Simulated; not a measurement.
# SiO₂ seen along its three axes

SiO₂ in the tetragonal space group I4₁22; a = 5.649 Å and c = 11.241 Å. The picture shows the structure after relaxing cell and atoms with PBEsol.

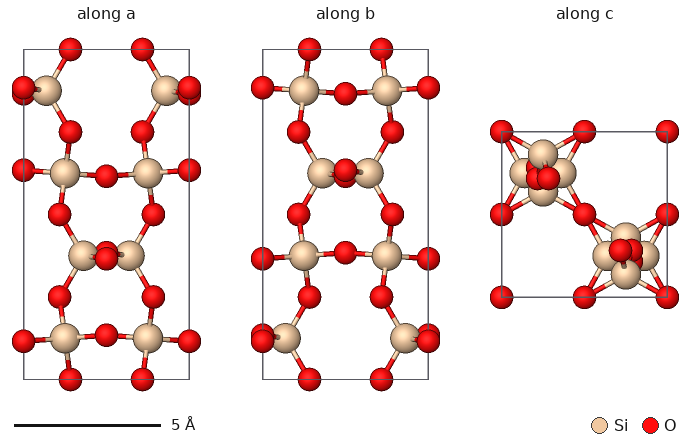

Down c the outline of the cell is a square, 5.65 Å on a side. The other two views show the cell's height c = 11.24 Å.

Atoms that lie behind one another merge in such a view: the 36 balls drawn show at 30 places down a, 30 places down b and 25 places down c.

This is not the usual form of SiO₂, which has the space group P3₁21.

Run time: 55 s on 4 threads of Arm Neoverse V2, shared host (cell relaxation, PBEsol, SiO2, 12 atoms, k-mesh 6×6×6, cutoff 600 eV).
